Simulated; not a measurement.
# Majority and minority states of ZrCoF₆

ZrCoF₆ (space group Fm3̄m, No. 225), with a = 7.989 Å. Calculated with the LDA+U functional (a plane-wave cutoff of 420 eV and 6 × 6 × 6 k-points); the density of states was taken on 8 × 8 × 8 k-points. An effective U acts on Co d (3.3 eV). Moments: Co 2.6 μB, on a single atom of the cell. Other orders can lie lower.

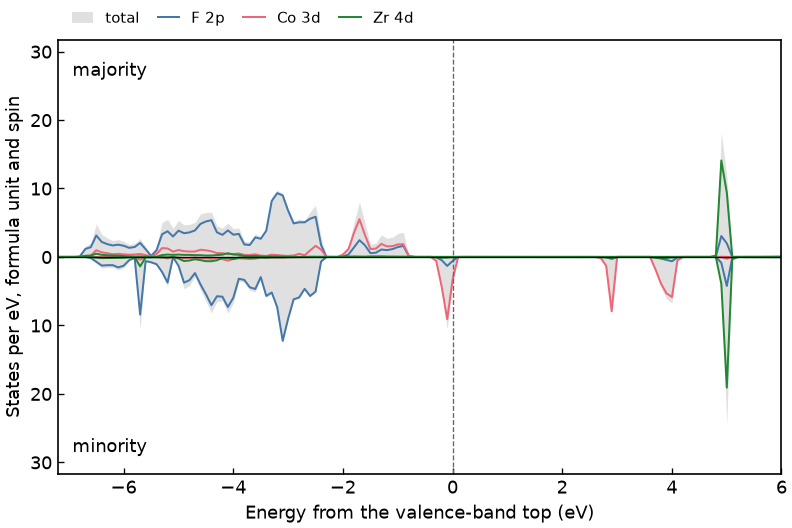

Filled majority states outnumber filled minority ones by 3.00 per formula unit: that is the net spin moment in μB. The gap is 2.7 eV wide, both spins counted. Averaged over filled and empty states, the Co 3d states of the two spins are centred at −3.1 and 1.4 eV, an exchange splitting of 4.5 eV, to which U adds.

Cost of the run (SCF, states at listed k-points, bands and DOS, LDA+U, spin-polarised, ZrCoF6, 8 atoms, k-mesh 6×6×6, cutoff 420 eV, dense mesh 8×8×8): 1.7 min of wall time on 4 threads of Arm Neoverse V1, shared host.
